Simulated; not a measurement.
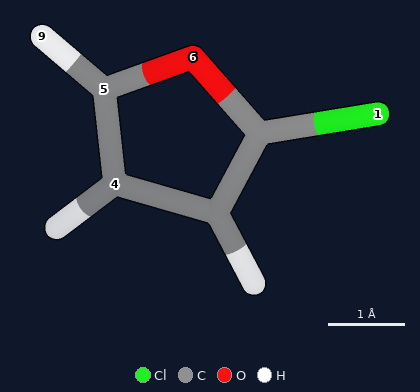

Figure 1. The structure as given in the input (stick view, seen at an oblique angle; atoms are numbered from 1 in the order of the input). Bond lengths as drawn: C–C 1.35 to 1.43 Å, C–Cl 1.69 Å, C–H 1.08 Å and C–O 1.34 to 1.36 Å.

**Run report: C₄H₃ClO, molecular dynamics**

System: C₄H₃ClO.
Method: RKS PBE-d3bjatm/6-31G*.

The geometry comes from this level: PBE0-D4/def2-TZVP. Figures and captions count atoms from 1; the log counts them from 0 in places.

The program's output:
```
Functional definition: PBE
  name "PBE"
  cite "Perdew, Burke & Ernzerhof, Phys. Rev. Lett. 77, 3865 (1996) doi:10.1103/PhysRevLett.77.3865"
  parent pbe
  parameter kappa = 0.804
  parameter beta = 0.06672455060314922
  exchange = pbe_x(kappa = kappa, mu = beta*pi^2/3)
  correlation = pbe_c(beta = beta)
1142 factors; their error is unknown
mean field evaluation 1: about -18745.3556 eV, gradient 5.4e1 eV
mean field evaluation 2: about -18733.7098 eV, gradient 8.4e1 eV
mean field evaluation 4: about -18752.3691 eV, gradient 1.0e1 eV
mean field evaluation 8: about -18752.5914 eV, gradient 1.1e-1 eV
mean field evaluation 16: about -18752.5017 eV, gradient 2.5e-4 eV
mean field -18752.50168064 eV, -689.1417258614 hartree, gradient 5.0e-5 eV, S^2 0.000000; 0 other end points of the search recorded, 0 dependent functions left out
the calculation of the forces begins
reference -18752.50170361 eV, -689.1417267056 hartree; 26, 26 occupied and 74, 74 virtual orbitals, 1142 factors
md step     0: t =     0.00 fs  T =  1500.0 K  F+E_penalty+E_count = -18752.71914522 eV  E_kin = 1.357230 eV  conserved = -18751.36191523 eV  (30 SCF iters)
these checks for a lower state are left out or cut short: starts, cluster_reference, orbital_swaps, neighbouring_geometries, increment
1142 factors; their error is unknown
mean field -18752.46062176 eV, -689.1402169752 hartree, gradient 1.2e-5 eV, S^2 0.000000; 0 other end points of the search recorded, 0 dependent functions left out
the calculation of the forces begins
reference -18752.46064476 eV, -689.1402178204 hartree; 26, 26 occupied and 74, 74 virtual orbitals, 1142 factors
md step     1: t =     0.50 fs  T =  1456.2 K  F+E_penalty+E_count = -18752.67846666 eV  E_kin = 1.317577 eV  conserved = -18751.36088927 eV  (33 SCF iters, 3 dispersion substeps)
[... from here on the SCF iterations and repeated set-up lines of each step are left out, up to the last step ...]
md step     2: t =     1.00 fs  T =  1354.8 K  F+E_penalty+E_count = -18752.58490908 eV  E_kin = 1.225835 eV  conserved = -18751.35907382 eV  (33 SCF iters, 3 dispersion substeps)
md step     3: t =     1.50 fs  T =  1224.8 K  F+E_penalty+E_count = -18752.46543228 eV  E_kin = 1.108218 eV  conserved = -18751.35721418 eV  (33 SCF iters, 3 dispersion substeps)
md step     4: t =     2.00 fs  T =  1096.7 K  F+E_penalty+E_count = -18752.34827348 eV  E_kin = 0.992348 eV  conserved = -18751.35592563 eV  (34 SCF iters, 3 dispersion substeps)
md step     5: t =     2.50 fs  T =   992.4 K  F+E_penalty+E_count = -18752.25339714 eV  E_kin = 0.897922 eV  conserved = -18751.35547555 eV  (32 SCF iters, 3 dispersion substeps)
md step     6: t =     3.00 fs  T =   920.1 K  F+E_penalty+E_count = -18752.18820539 eV  E_kin = 0.832490 eV  conserved = -18751.35571577 eV  (33 SCF iters, 3 dispersion substeps)
md step     7: t =     3.50 fs  T =   876.6 K  F+E_penalty+E_count = -18752.14944337 eV  E_kin = 0.793173 eV  conserved = -18751.35627029 eV  (33 SCF iters, 3 dispersion substeps)
md step     8: t =     4.00 fs  T =   853.0 K  F+E_penalty+E_count = -18752.12863576 eV  E_kin = 0.771811 eV  conserved = -18751.35682501 eV  (33 SCF iters, 3 dispersion substeps)
md step     9: t =     4.50 fs  T =   839.5 K  F+E_penalty+E_count = -18752.11686647 eV  E_kin = 0.759579 eV  conserved = -18751.35728759 eV  (33 SCF iters, 3 dispersion substeps)
md step    10: t =     5.00 fs  T =   827.5 K  F+E_penalty+E_count = -18752.10648479 eV  E_kin = 0.748749 eV  conserved = -18751.35773550 eV  (32 SCF iters, 3 dispersion substeps)
md step    11: t =     5.50 fs  T =   809.1 K  F+E_penalty+E_count = -18752.09033854 eV  E_kin = 0.732088 eV  conserved = -18751.35825020 eV  (33 SCF iters, 3 dispersion substeps)
md step    12: t =     6.00 fs  T =   776.1 K  F+E_penalty+E_count = -18752.06096880 eV  E_kin = 0.702232 eV  conserved = -18751.35873710 eV  (33 SCF iters, 3 dispersion substeps)
md step    13: t =     6.50 fs  T =   722.2 K  F+E_penalty+E_count = -18752.01233866 eV  E_kin = 0.653492 eV  conserved = -18751.35884632 eV  (34 SCF iters, 3 dispersion substeps)
md step    14: t =     7.00 fs  T =   648.7 K  F+E_penalty+E_count = -18751.94508487 eV  E_kin = 0.586963 eV  conserved = -18751.35812169 eV  (33 SCF iters, 3 dispersion substeps)
md step    15: t =     7.50 fs  T =   570.5 K  F+E_penalty+E_count = -18751.87271126 eV  E_kin = 0.516228 eV  conserved = -18751.35648310 eV  (33 SCF iters, 3 dispersion substeps)
md step    16: t =     8.00 fs  T =   516.0 K  F+E_penalty+E_count = -18751.82161335 eV  E_kin = 0.466878 eV  conserved = -18751.35473551 eV  (33 SCF iters, 3 dispersion substeps)
md step    17: t =     8.50 fs  T =   512.9 K  F+E_penalty+E_count = -18751.81837725 eV  E_kin = 0.464115 eV  conserved = -18751.35426254 eV  (34 SCF iters, 3 dispersion substeps)
md step    18: t =     9.00 fs  T =   568.1 K  F+E_penalty+E_count = -18751.86973589 eV  E_kin = 0.514036 eV  conserved = -18751.35570031 eV  (52 SCF iters, 3 dispersion substeps)
md step    19: t =     9.50 fs  T =   658.2 K  F+E_penalty+E_count = -18751.95372706 eV  E_kin = 0.595585 eV  conserved = -18751.35814202 eV  (33 SCF iters, 3 dispersion substeps)
md step    20: t =    10.00 fs  T =   743.5 K  F+E_penalty+E_count = -18752.03273882 eV  E_kin = 0.672705 eV  conserved = -18751.36003422 eV  (34 SCF iters, 3 dispersion substeps)
md step    21: t =    10.50 fs  T =   791.1 K  F+E_penalty+E_count = -18752.07634048 eV  E_kin = 0.715845 eV  conserved = -18751.36049546 eV  (34 SCF iters, 3 dispersion substeps)
md step    22: t =    11.00 fs  T =   790.9 K  F+E_penalty+E_count = -18752.07523325 eV  E_kin = 0.715610 eV  conserved = -18751.35962338 eV  (33 SCF iters, 3 dispersion substeps)
md step    23: t =    11.50 fs  T =   754.5 K  F+E_penalty+E_count = -18752.04075652 eV  E_kin = 0.682691 eV  conserved = -18751.35806510 eV  (34 SCF iters, 3 dispersion substeps)
md step    24: t =    12.00 fs  T =   706.1 K  F+E_penalty+E_count = -18751.99548261 eV  E_kin = 0.638919 eV  conserved = -18751.35656346 eV  (34 SCF iters, 3 dispersion substeps)
md step    25: t =    12.50 fs  T =   669.9 K  F+E_penalty+E_count = -18751.96184084 eV  E_kin = 0.606182 eV  conserved = -18751.35565898 eV  (34 SCF iters, 3 dispersion substeps)
md step    26: t =    13.00 fs  T =   661.0 K  F+E_penalty+E_count = -18751.95363635 eV  E_kin = 0.598117 eV  conserved = -18751.35551932 eV  (34 SCF iters, 3 dispersion substeps)
md step    27: t =    13.50 fs  T =   682.2 K  F+E_penalty+E_count = -18751.97319806 eV  E_kin = 0.617253 eV  conserved = -18751.35594465 eV  (34 SCF iters, 3 dispersion substeps)
md step    28: t =    14.00 fs  T =   726.7 K  F+E_penalty+E_count = -18752.01411108 eV  E_kin = 0.657544 eV  conserved = -18751.35656686 eV  (34 SCF iters, 3 dispersion substeps)
md step    29: t =    14.50 fs  T =   784.2 K  F+E_penalty+E_count = -18752.06662110 eV  E_kin = 0.709519 eV  conserved = -18751.35710174 eV  (34 SCF iters, 3 dispersion substeps)
these checks for a lower state are left out or cut short: starts, cluster_reference, orbital_swaps, neighbouring_geometries, increment
1142 factors; their error is unknown
mean field evaluation 256: about -18751.9030 eV, gradient 1.8e-5 eV
mean field -18751.90295213 eV, -689.1197229944 hartree, gradient 1.8e-5 eV, S^2 0.000000; 0 other end points of the search recorded, 0 dependent functions left out
the calculation of the forces begins
reference -18751.90297604 eV, -689.1197238733 hartree; 26, 26 occupied and 74, 74 virtual orbitals, 1142 factors
1142 factors; their error is unknown
mean field -18751.90295213 eV, -689.1197229944 hartree, gradient 1.7e-5 eV, S^2 0.000000; 1 other end points of the search recorded, 0 dependent functions left out
the calculation of the forces begins
reference -18751.90297604 eV, -689.1197238733 hartree; 26, 26 occupied and 74, 74 virtual orbitals, 1142 factors
md step    30: t =    15.00 fs  T =   844.9 K  F+E_penalty+E_count = -18752.12199777 eV  E_kin = 0.764521 eV  conserved = -18751.35747629 eV  (54 SCF iters, 3 dispersion substeps)
```

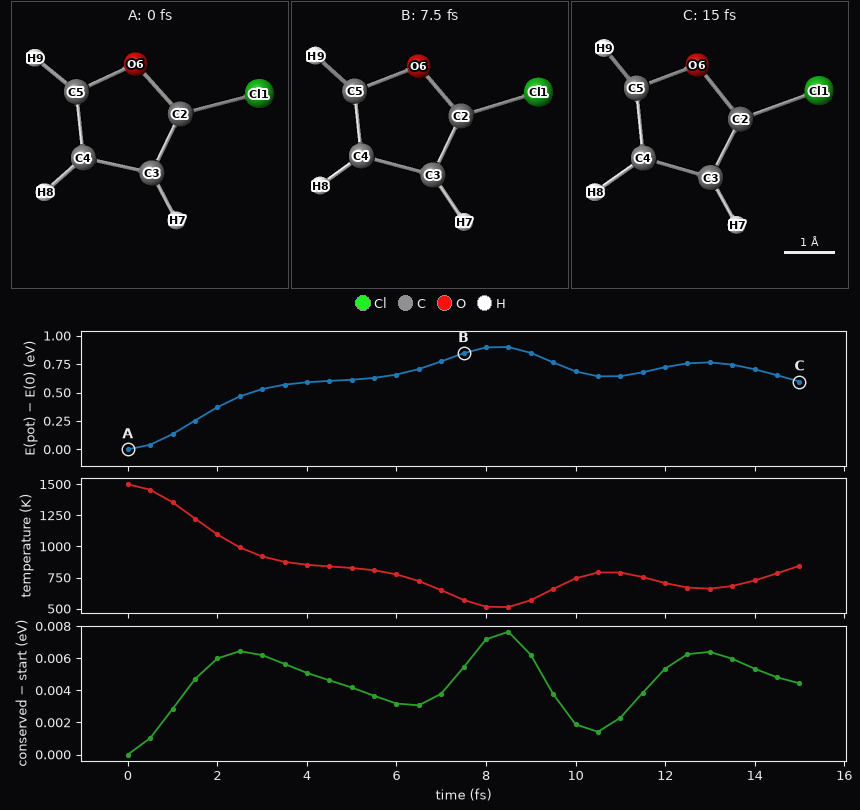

Figure 2. Frames of the molecular dynamics (ball-and-stick, seen at a tilt) above the curves, on which the letters mark them. The trajectory kept here has 31 frames over 15 fs. The temperature starts at 1500 K, ranges from 513 to 1500 K and averages 686 K over the second half. The potential energy ends 0.597 eV above its first value. The conserved quantity stays within 0.0077 eV. After an unweighted best fit of the last frame on the first, the root-mean-square displacement is 0.16 Å, and H9 has moved furthest (0.25 Å).

```
Total energy: -18752.12202169 eV, -689.1277736521 hartree
Atom 0 at     0.899840     1.104743    -2.453468 Å, force     0.394348    -0.349090    -0.828684 eV/Å
Atom 1 at     0.310177     0.301897    -1.077978 Å, force    -0.977624     1.190109     0.518880 eV/Å
Atom 2 at     0.617808    -0.819764    -0.361203 Å, force    -0.125465     0.350051     1.103644 eV/Å
Atom 3 at    -0.040183    -0.621357     0.935192 Å, force    -2.337200    -0.086620     1.035978 eV/Å
Atom 4 at    -0.812426     0.591577     0.836938 Å, force     2.047617    -1.575422    -0.593650 eV/Å
Atom 5 at    -0.574563     1.147904    -0.420604 Å, force     0.495522    -0.636407     0.953114 eV/Å
Atom 6 at     1.364808    -1.561175    -0.650926 Å, force    -0.254927    -0.074397     0.097182 eV/Å
Atom 7 at    -0.269850    -1.418613     1.803120 Å, force     1.016921     1.809864    -1.962521 eV/Å
Atom 8 at    -1.210013     1.314489     1.568192 Å, force    -0.259191    -0.628087    -0.323943 eV/Å
Dipole moment:     0.020254    -0.160203     0.261182 e Å
```

Trajectory as extended XYZ (Å, eV, eV/Å), 11 of the 31 frames kept, from step=0 to step=30:
```
9
Properties=species:S:1:pos:R:3:forces:R:3 step=0 time_fs=0.0 energy=-18752.71914 temperature=1500.0
Cl    0.8863    1.0442   -2.4893    0.2400   0.2866  -0.6805
C     0.3532    0.4347   -1.0052    0.1882   0.0543  -0.3598
C     0.6471   -0.7072   -0.3406    0.2445  -0.6310   0.2326
C    -0.1219   -0.6493    0.8600    0.2674  -0.5972   0.1604
C    -0.8093    0.5139    0.8180   -0.4272   0.2507   0.4506
O    -0.5257    1.1903   -0.3245   -0.5068   1.0116  -0.1891
H     1.3210   -1.4812   -0.6672    0.2417  -0.2955  -0.0995
H    -0.1539   -1.3835    1.6490    0.0044  -0.2836   0.2769
H    -1.5084    0.9919    1.4827   -0.2523   0.2040   0.2084
9
Properties=species:S:1:pos:R:3:forces:R:3 step=3 time_fs=1.5 energy=-18752.46543 temperature=1224.8
Cl    0.8861    1.0492   -2.4817    0.3539   0.3558  -0.9924
C     0.3474    0.4271   -1.0154    0.3285  -0.4687  -0.1207
C     0.6473   -0.7173   -0.3555   -0.9677   0.5574   1.2115
C    -0.1234   -0.6216    0.8748    1.1475  -3.9468   1.1735
C    -0.8113    0.5079    0.8289    0.1926   0.9652  -1.2062
O    -0.5201    1.1765   -0.3462   -1.1926   1.4056   0.7703
H     1.3242   -1.4407   -0.6860    1.0324  -1.3471  -0.3739
H    -0.2178   -1.4344    1.7040    0.3428   1.4926  -1.4567
H    -1.4203    0.9950    1.5186   -1.2375   0.9861   0.9946
9
Properties=species:S:1:pos:R:3:forces:R:3 step=6 time_fs=3.0 energy=-18752.18820 temperature=920.1
Cl    0.8862    1.0545   -2.4748    0.4689   0.4135  -1.2852
C     0.3422    0.4187   -1.0259    0.4631  -0.9131   0.0709
C     0.6458   -0.7267   -0.3683   -1.0901   0.5755   1.5935
C    -0.1228   -0.6008    0.8916    1.7953  -5.8244   1.0347
C    -0.8131    0.5037    0.8378   -0.2981   2.2361  -1.5496
O    -0.5162    1.1647   -0.3669   -1.7813   1.7660   1.6060
H     1.3480   -1.4273   -0.7121    0.8523  -1.2599  -0.1930
H    -0.2744   -1.4552    1.7297    0.6667   2.0885  -1.9118
H    -1.3569    1.0178    1.5739   -1.0768   0.9178   0.6344
9
Properties=species:S:1:pos:R:3:forces:R:3 step=9 time_fs=4.5 energy=-18752.11687 temperature=839.5
Cl    0.8865    1.0601   -2.4687    0.5756   0.4478  -1.5310
C     0.3378    0.4087   -1.0362    0.5125  -1.1572   0.2288
C     0.6425   -0.7351   -0.3782   -0.2302  -0.3494   1.4818
C    -0.1191   -0.5902    0.9102    1.9886  -5.9711   0.1902
C    -0.8154    0.5036    0.8440   -0.9974   3.4452  -0.8449
O    -0.5147    1.1552   -0.3854   -2.1765   1.9918   2.2532
H     1.3887   -1.4395   -0.7418   -0.1870  -0.3123   0.3618
H    -0.3168   -1.4324    1.7155    0.8581   1.7586  -1.5095
H    -1.3158    1.0592    1.6413   -0.3437   0.1466  -0.6303
9
Properties=species:S:1:pos:R:3:forces:R:3 step=12 time_fs=6.0 energy=-18752.06097 temperature=776.1
Cl    0.8872    1.0659   -2.4634    0.6610   0.4501  -1.7029
C     0.3344    0.3966   -1.0461    0.4144  -1.1620   0.4136
C     0.6388   -0.7441   -0.3855    0.5279  -1.1237   1.4142
C    -0.1119   -0.5902    0.9289    1.7961  -3.9175  -1.5998
C    -0.8195    0.5095    0.8487   -0.8313   3.5207  -0.3233
O    -0.5161    1.1484   -0.4009   -2.3112   2.0078   2.6732
H     1.4257   -1.4589   -0.7639   -1.0557   0.4454   0.7833
H    -0.3413   -1.3736    1.6704    0.7242   0.2529  -0.0769
H    -1.2826    1.1041    1.6957    0.0747  -0.4738  -1.5814
9
Properties=species:S:1:pos:R:3:forces:R:3 step=15 time_fs=7.5 energy=-18751.87271 temperature=570.5
Cl    0.8882    1.0719   -2.4593    0.7129   0.4138  -1.7807
C     0.3317    0.3825   -1.0552    0.1605  -0.9461   0.6481
C     0.6360   -0.7551   -0.3902    0.7048  -1.3089   1.5745
C    -0.1013   -0.5970    0.9446    1.6572  -0.1132  -4.3101
C    -0.8249    0.5216    0.8528    0.1019   2.4675  -0.3767
O    -0.5206    1.1443   -0.4128   -2.1708   1.8004   2.8419
H     1.4409   -1.4696   -0.7696   -1.3098   0.6370   0.8804
H    -0.3511   -1.3114    1.6255    0.0760  -2.3246   2.3169
H    -1.2486    1.1396    1.7173    0.0673  -0.6257  -1.7942
9
Properties=species:S:1:pos:R:3:forces:R:3 step=18 time_fs=9.0 energy=-18751.86974 temperature=568.1
Cl    0.8897    1.0783   -2.4562    0.7229   0.3346  -1.7544
C     0.3292    0.3666   -1.0632   -0.1983  -0.5601   0.8842
C     0.6344   -0.7683   -0.3920    0.2545  -0.8409   1.8918
C    -0.0879   -0.6043    0.9528    1.0043   1.7924  -5.0345
C    -0.8301    0.5381    0.8560    1.3016   0.8140  -1.0104
O    -0.5281    1.1426   -0.4208   -1.7961   1.4131   2.7553
H     1.4290   -1.4675   -0.7569   -0.9052   0.2535   0.6636
H    -0.3586   -1.2960    1.6275   -0.1299  -2.9239   2.8616
H    -1.2135    1.1623    1.7015   -0.2539  -0.2826  -1.2572
9
Properties=species:S:1:pos:R:3:forces:R:3 step=21 time_fs=10.5 energy=-18752.07634 temperature=791.1
Cl    0.8917    1.0848   -2.4542    0.6890   0.2107  -1.6247
C     0.3264    0.3498   -1.0695   -0.5681  -0.0779   1.0348
C     0.6331   -0.7830   -0.3904   -0.7313   0.2080   2.2666
C    -0.0727   -0.6088    0.9524   -0.5563   0.5518  -2.6804
C    -0.8330    0.5561    0.8574    2.4340  -1.0556  -2.0946
O    -0.5379    1.1428   -0.4252   -1.2656   0.9086   2.4611
H     1.3986   -1.4608   -0.7304    0.0729  -0.6195   0.1934
H    -0.3669   -1.3383    1.6860    0.6907  -0.6042   0.5556
H    -1.1843    1.1797    1.6596   -0.7651   0.4780  -0.1118
9
Properties=species:S:1:pos:R:3:forces:R:3 step=24 time_fs=12.0 energy=-18751.99548 temperature=706.1
Cl    0.8940    1.0915   -2.4531    0.6158   0.0457  -1.4064
C     0.3226    0.3328   -1.0741   -0.8487   0.4197   1.0248
C     0.6306   -0.7973   -0.3847   -1.5914   1.2176   2.4311
C    -0.0585   -0.6122    0.9471   -1.7189  -0.4515  -0.5364
C    -0.8315    0.5722    0.8551    3.1112  -2.4588  -2.7981
O    -0.5495    1.1443   -0.4262   -0.6665   0.3513   2.0381
H     1.3697   -1.4673   -0.6996    0.9701  -1.4097  -0.2378
H    -0.3610   -1.3948    1.7574    1.2480   1.2326  -1.3404
H    -1.1713    1.2072    1.6150   -1.1196   1.0529   0.8251
9
Properties=species:S:1:pos:R:3:forces:R:3 step=27 time_fs=13.5 energy=-18751.97320 temperature=682.2
Cl    0.8968    1.0981   -2.4529    0.5139  -0.1472  -1.1295
C     0.3173    0.3166   -1.0768   -0.9861   0.8665   0.8327
C     0.6253   -0.8095   -0.3747   -1.2820   1.1894   1.9886
C    -0.0474   -0.6163    0.9406   -2.2379  -0.5412   0.6107
C    -0.8245    0.5841    0.8478    2.8994  -2.4853  -2.1036
O    -0.5620    1.1462   -0.4244   -0.0661  -0.1845   1.5293
H     1.3598   -1.5025   -0.6732    0.7582  -1.1620  -0.2165
H    -0.3290   -1.4267    1.8019    1.2867   1.9080  -2.0723
H    -1.1815    1.2554    1.5861   -0.8860   0.5564   0.5607
9
Properties=species:S:1:pos:R:3:forces:R:3 step=30 time_fs=15.0 energy=-18752.12200 temperature=844.9
Cl    0.8998    1.1047   -2.4535    0.3943  -0.3491  -0.8287
C     0.3102    0.3019   -1.0780   -0.9776   1.1901   0.5189
C     0.6178   -0.8198   -0.3612   -0.1255   0.3501   1.1036
C    -0.0402   -0.6214    0.9352   -2.3372  -0.0866   1.0360
C    -0.8124    0.5916    0.8369    2.0476  -1.5754  -0.5937
O    -0.5746    1.1479   -0.4206    0.4955  -0.6364   0.9531
H     1.3648   -1.5612   -0.6509   -0.2549  -0.0744   0.0972
H    -0.2698   -1.4186    1.8031    1.0169   1.8099  -1.9625
H    -1.2100    1.3145    1.5682   -0.2592  -0.6281  -0.3239
```

The run was set up as follows.

The input:
```yaml
crystal:
  periodic: [false, false, false]
  atoms:
    - {symbol: Cl, position_ang: [0.886334, 1.044184, -2.489290]}
    - {symbol: C, position_ang: [0.353157, 0.434676, -1.005242]}
    - {symbol: C, position_ang: [0.647097, -0.707192, -0.340649]}
    - {symbol: C, position_ang: [-0.121898, -0.649330, 0.860048]}
    - {symbol: C, position_ang: [-0.809284, 0.513869, 0.817978]}
    - {symbol: O, position_ang: [-0.525652, 1.190300, -0.324501]}
    - {symbol: H, position_ang: [1.321001, -1.481161, -0.667152]}
    - {symbol: H, position_ang: [-0.153872, -1.383456, 1.649004]}
    - {symbol: H, position_ang: [-1.508382, 0.991911, 1.482703]}
basis:
  gaussian: {orbitals: "6-31G*"}
hamiltonian: {xc: {name: PBE}, dispersion: d3bjatm}
md: {timestep: 0.5 fs, n_steps: 30, ensemble: nve, temperature: 1500, initial_velocities: maxwell_boltzmann, seed: 315}
```

Command:
```bash
dft run in.yaml --threads 4 --pin off --events-out ev --progress --plain --max-ram 10444MiB
```

Summary:

```csv
quantity,value
outcome,finished
mean temperature over the second half,686 K
trajectory,"30 steps, 15 fs"
ensemble,nve
temperature in the input,1500 K
time step,0.5 fs
potential energy (last step),−18752.1220 eV
mean-field energy (last step),−18751.9030 eV
dispersion energy (last step),−0.2190 eV
SCF solution under orbital rotations (last step),stable
largest force (length of the vector) (last step),2.857 eV/Å
dipole moment (last step),1.47 D
hardware,"4 threads of Arm Neoverse V2, 23 GiB of memory available, shared host"
wall time,32 s (CPU time 2 min)
peak memory,0.2 GiB
```

Notes:

So short a trajectory is not equilibrated.
